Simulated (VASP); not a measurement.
**Run report: Se, geometry relaxation (part 1 of 2)**

System: Se (Im-3m, 1 atom in the cell).
Method: Kohn-Sham DFT of a periodic cell, PBEsol, VASP PAW PBE potentials, recommended, no spin polarisation (VASP 6.6.1).

The structure derives from a Materials Project entry.

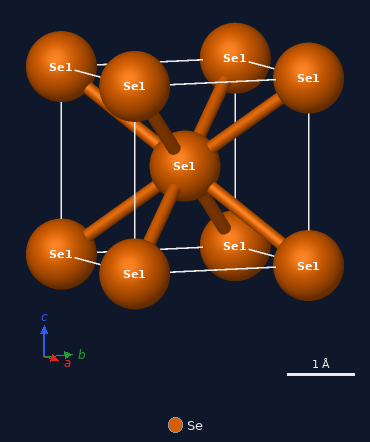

Fig. 1: The structure as given in the input (ball-and-stick view of the cell 2 times as large as that of the calculation, set on its symmetry axes, seen slightly off an axis; atoms are numbered from 1 in the order of the input). Near neighbours in the crystal (not all of them lie inside the picture): Se has 8 Se at 2.45 Å.

**INCAR**
```
SYSTEM = Se
PREC     = Accurate       ! precision mode
ENCUT    = 600            ! plane-wave cutoff, eV
EDIFF    = 1E-7           ! SCF threshold, eV
ISMEAR   = 0              ! smearing method
SIGMA    = 0.3            ! smearing width, eV
LREAL    = .False.        ! projectors in reciprocal space
LASPH    = .True.         ! aspherical terms in the spheres
NELM     = 100            ! most SCF steps
ALGO     = Fast           ! electronic algorithm
ISIF     = 3              ! what is computed and relaxed
LWAVE    = .False.        ! write WAVECAR
LCHARG   = .False.        ! write CHGCAR
GGA      = PS             ! functional
IBRION   = 2              ! ionic algorithm
NSW      = 100            ! ionic steps
EDIFFG   = -0.002         ! ionic threshold
PSTRESS  = 1480.0
```

**KPOINTS**
```
regular mesh
0
Gamma
  20 20 20
  0 0 0
```

**POSCAR**
```
Se
1.0
   -1.4141535886      1.4141535886      1.4141535886
    1.4141535886     -1.4141535886      1.4141535886
    1.4141535886      1.4141535886     -1.4141535886
Se
1
Direct
    0.0000000000      0.0000000000      0.0000000000
```

Launched with:
```bash
cat potpaw_PBE.64/Se/POTCAR > POTCAR
mpirun -np 1 vasp_std > vasp.out
```

**OSZICAR**
```
N       E                     dE             d eps       ncg     rms          rms(c)
DAV:   1     0.121432844941E+02    0.12143E+02   -0.38571E+03  3640   0.900E+02
DAV:   2    -0.100739300176E+01   -0.13151E+02   -0.12631E+02  5019   0.926E+01
DAV:   3    -0.112208464568E+01   -0.11469E+00   -0.11444E+00  4137   0.957E+00
DAV:   4    -0.112214248925E+01   -0.57844E-04   -0.57844E-04  5754   0.205E-01
DAV:   5    -0.112214249659E+01   -0.73413E-08   -0.78226E-08  4249   0.137E-03    0.105E+01
RMM:   6    -0.110315767057E+01    0.18985E-01   -0.18428E-03  3584   0.395E-01    0.634E+00
RMM:   7    -0.109309507815E+01    0.10063E-01   -0.36590E-03  3584   0.601E-01    0.611E-02
RMM:   8    -0.109305455386E+01    0.40524E-04   -0.11334E-04  3584   0.117E-01    0.205E-02
RMM:   9    -0.109305207491E+01    0.24789E-05   -0.56377E-06  3584   0.246E-02    0.629E-03
RMM:  10    -0.109305197264E+01    0.10227E-06   -0.15625E-07  2822   0.454E-03    0.151E-03
RMM:  11    -0.109305188303E+01    0.89609E-07   -0.11694E-08  2583   0.111E-03
   1 F= 0.93565769E+01 E0= 0.93664609E+01  d E =0.935658E+01
       N       E                     dE             d eps       ncg     rms          rms(c)
DAV:   1    -0.128377696473E+01   -0.19072E+00   -0.10779E-01  3899   0.233E+00    0.475E-01
RMM:   2    -0.128158008747E+01    0.21969E-02   -0.12232E-03  3584   0.375E-01    0.288E-01
RMM:   3    -0.128064912729E+01    0.93096E-03   -0.14081E-03  3584   0.306E-01    0.526E-02
RMM:   4    -0.128065374546E+01   -0.46182E-05   -0.27317E-05  3584   0.613E-02    0.184E-02
RMM:   5    -0.128065434041E+01   -0.59494E-06   -0.16071E-06  3583   0.135E-02    0.345E-03
RMM:   6    -0.128065439010E+01   -0.49695E-07   -0.90415E-08  2672   0.325E-03
   2 F= 0.93613259E+01 E0= 0.93715728E+01  d E =0.474893E-02
       N       E                     dE             d eps       ncg     rms          rms(c)
DAV:   1    -0.112656213308E+01    0.15409E+00   -0.76557E-02  3850   0.198E+00    0.407E-01
RMM:   2    -0.112502878014E+01    0.15334E-02   -0.84587E-04  3584   0.313E-01    0.241E-01
RMM:   3    -0.112438485115E+01    0.64393E-03   -0.98225E-04  3584   0.256E-01    0.418E-02
RMM:   4    -0.112438844021E+01   -0.35891E-05   -0.18850E-05  3584   0.512E-02    0.147E-02
RMM:   5    -0.112438879793E+01   -0.35771E-06   -0.10324E-06  3555   0.108E-02    0.373E-03
RMM:   6    -0.112438879832E+01   -0.39108E-09   -0.69797E-08  2627   0.285E-03
   3 F= 0.93563918E+01 E0= 0.93663330E+01  d E =-.185100E-03
```

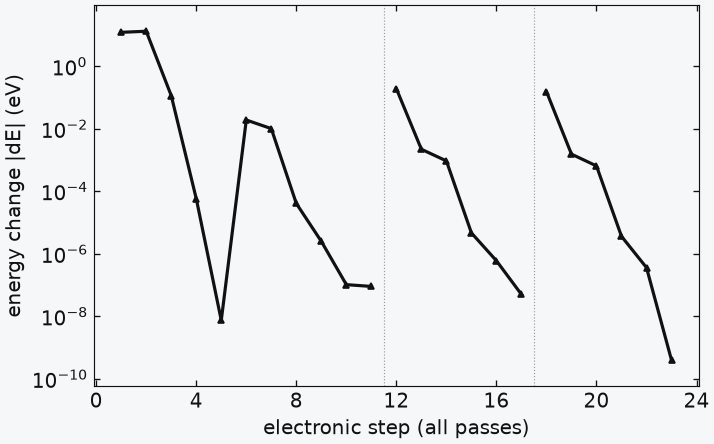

Fig. 2: Convergence of the self-consistent field: energy change |dE| against the electronic step. Each stretch between dotted lines is the SCF of one geometry step of a relaxation. The 3 ionic steps take 6 to 11 electronic steps each. The density is held fixed in the first few steps, and dE rises again when its update begins.

**Parts of OUTCAR**
```
SYSTEM = Se
   PREC = Accurate
   ENCUT = 600
   EDIFF = 1E-7
   ISMEAR = 0
   LREAL = .False.
   LASPH = .True.
   NELM = 100
   ISIF = 3
   GGA = PS
   IBRION = 2
   NSW = 100
   EDIFFG = -0.002
   PSTRESS = 1480.0

 ion  position               nearest neighbor table
   1  0.000  0.000  0.000-

  LATTYP: Found a body centered cubic cell.
 ALAT       =     2.8283071772

  Lattice vectors:

 A1 = (  -1.4141535886,   1.4141535886,   1.4141535886)
 A2 = (   1.4141535886,  -1.4141535886,   1.4141535886)
 A3 = (   1.4141535886,   1.4141535886,  -1.4141535886)

Analysis of symmetry for initial positions (statically):
=====================================================================
 Subroutine PRICEL returns:
 Original cell was already a primitive cell.

 Routine SETGRP: Setting up the symmetry group for a
 body centered cubic supercell.

 Subroutine GETGRP returns: Found 48 space group operations
 (whereof 48 operations were pure point group operations)
 out of a pool of 48 trial point group operations.

The static configuration has the point symmetry O_h .

Analysis of symmetry for dynamics (positions and initial velocities):
=====================================================================
 Subroutine PRICEL returns:
 Original cell was already a primitive cell.

 Routine SETGRP: Setting up the symmetry group for a
 body centered cubic supercell.

 Subroutine GETGRP returns: Found 48 space group operations
 (whereof 48 operations were pure point group operations)
 out of a pool of 48 trial point group operations.

The dynamic configuration has the point symmetry O_h .

 Subroutine INISYM returns: Found 48 space group operations
 (whereof 48 operations are pure point group operations),
 and found     1 'primitive' translations

----------------------------------------------------------------------------------------

                                     Primitive cell

  volume of cell :      11.3123

  direct lattice vectors                    reciprocal lattice vectors
    -1.414153589  1.414153589  1.414153589     0.000000000  0.353568385  0.353568385
     1.414153589 -1.414153589  1.414153589     0.353568385  0.000000000  0.353568385
     1.414153589  1.414153589 -1.414153589     0.353568385  0.353568385  0.000000000

  length of vectors
     2.449385865  2.449385865  2.449385865     0.500021205  0.500021205  0.500021205

  position of ions in fractional coordinates (direct lattice)
     0.000000000  0.000000000  0.000000000

  ion indices of the primitive-cell ions
   primitive index   ion index
                 1           1

----------------------------------------------------------------------------------------

 KPOINTS: regular mesh

Automatic generation of k-mesh.
 Grid dimensions read from file:
 generate k-points for:   20   20   20

 Generating k-lattice:

  Cartesian coordinates                     Fractional coordinates (reciprocal lattice)
     0.000000000  0.017678419  0.017678419     0.050000000  0.000000000  0.000000000
     0.017678419  0.000000000  0.017678419     0.000000000  0.050000000  0.000000000
     0.017678419  0.017678419  0.000000000     0.000000000  0.000000000  0.050000000

  Length of vectors
     0.025001060  0.025001060  0.025001060

  Shift w.r.t. Gamma in fractional coordinates (k-lattice)
     0.000000000  0.000000000  0.000000000

 Subroutine IBZKPT returns following result:
 ===========================================

 Found    256 irreducible k-points:

 Following reciprocal coordinates:
            Coordinates               Weight
  0.000000  0.000000  0.000000      1.000000
  0.050000  0.000000  0.000000     12.000000
  0.100000  0.000000  0.000000     12.000000
  0.150000  0.000000  0.000000     12.000000
  0.200000  0.000000  0.000000     12.000000
  0.250000  0.000000  0.000000     12.000000
  0.300000  0.000000  0.000000     12.000000
  0.350000  0.000000  0.000000     12.000000
  0.400000  0.000000  0.000000     12.000000
  0.450000  0.000000  0.000000     12.000000
  0.500000  0.000000  0.000000      6.000000
  0.050000  0.050000  0.000000     24.000000
  0.100000  0.050000  0.000000     48.000000
  0.150000  0.050000  0.000000     48.000000
  0.200000  0.050000  0.000000     48.000000
  0.250000  0.050000  0.000000     48.000000
  0.300000  0.050000  0.000000     48.000000
  0.350000  0.050000  0.000000     48.000000
  0.400000  0.050000  0.000000     48.000000
  0.450000  0.050000  0.000000     48.000000
  0.100000  0.100000  0.000000     24.000000
  0.150000  0.100000  0.000000     48.000000
  0.200000  0.100000  0.000000     48.000000
  0.250000  0.100000  0.000000     48.000000
 [... further k-points ...]
   k-points           NKPTS =    256   k-points in BZ     NKDIM =    256   number of bands    NBANDS=      7
   number of dos      NEDOS =    301   number of ions     NIONS =      1
   total plane-waves  NPLWV =   8000
   dimension x,y,z NGX =    20 NGY =   20 NGZ =   20
   dimension x,y,z NGXF=    40 NGYF=   40 NGZF=   40
   ions per type =               1
   NGX,Y,Z   is equivalent  to a cutoff of  13.57, 13.57, 13.57 a.u.
   NGXF,Y,Z  is equivalent  to a cutoff of  27.15, 27.15, 27.15 a.u.
 SYSTEM =  Se
   PREC   = accura    normal or accurate (medium, high low for compatibility)
   ISTART =      0    job   : 0-new  1-cont  2-samecut
   ICHARG =      2    charge: 1-file 2-atom 10-const
   ISPIN  =      1    spin polarized calculation?
   LNONCOLLINEAR =      F non collinear calculations
   LSORBIT =      F    spin-orbit coupling
   LASPH  =      T    aspherical Exc in radial PAW
   ENCUT  =  600.0 eV  44.10 Ry    6.64 a.u.   4.89  4.89  4.89*2*pi/ulx,y,z
   NELM   =    100;   NELMIN=  2; NELMDL= -5     # of ELM steps
   EDIFF  = 0.1E-06   stopping-criterion for ELM
   LREAL  =      F    real-space projection
   EDIFFG = -.2E-02   stopping-criterion for IOM
   NSW    =    100    number of steps for IOM
   IBRION =      2    ionic relax: 0-MD 1-quasi-New 2-CG
   NFREE  =      1    steps in history (QN), initial steepest desc. (CG)
   ISIF   =      3    stress and relaxation
   ISYM   =      2    0-nonsym 1-usesym 2-fastsym
   POTIM  = 0.5000    time-step for ionic-motion
   TEBEG  =    0.0;   TEEND  =   0.0 temperature during run
   PSTRESS= 1480.0 pullay stress
   NELECT =       6.0000    total number of electrons
   NUPDOWN=      -1.0000    fix difference up-down
   EMIN   =  10.00;   EMAX   =-10.00  energy-range for DOS
   EFERMI =   0.00;   METHOD = LEGACY
   ISMEAR =     0;   SIGMA  =   0.30  broadening in eV -4-tet -1-fermi 0-gaus
   EFERMI_NEDOS =   21; number of points for ismear=-14 and -15
   IALGO  =     68    algorithm
   IMIX   =      4    mixing-type and parameters
     AMIX     =   0.40;   BMIX     =  1.00
     AMIX_MAG =   1.60;   BMIX_MAG =  1.00
  volume/ion in A,a.u.               =      11.31        76.34
  Fermi-wavevector in a.u.,A,eV,Ry     =   1.325181  2.504230 23.893270  1.756106
  Thomas-Fermi vector in A             =   2.454661
   LORBIT       =      0    0 simple, 1 ext, 2 COOP (PROOUT), +10 PAW based schemes
   GGA     = PS    functional components
   LHFCALC =     F    Hartree Fock is set to
   AEXX    =    0.0000 exact exchange contribution
   IVDW    =     0    specifies the selected vdW correction
   LEPSILON=     F    determine dielectric tensor
   LRPA    =     F    only Hartree local field effects (RPA)
 conjugate gradient relaxation of ions
 non-spin polarized calculation
 RMM-DIIS sequential band-by-band and
 Gauss-broadening in eV      SIGMA  =   0.30
  energy-cutoff  :      600.00
  volume of cell :       11.31
 maximum number of plane-waves:       394
   NGX =  9   NGY =  9   NGZ =  9
```

The PBEsol cell relaxation behind this took 22 s (wall time) on one MPI rank of Intel Xeon Platinum 8488C (Sapphire Rapids). The host was shared with other jobs, which can slow a run.
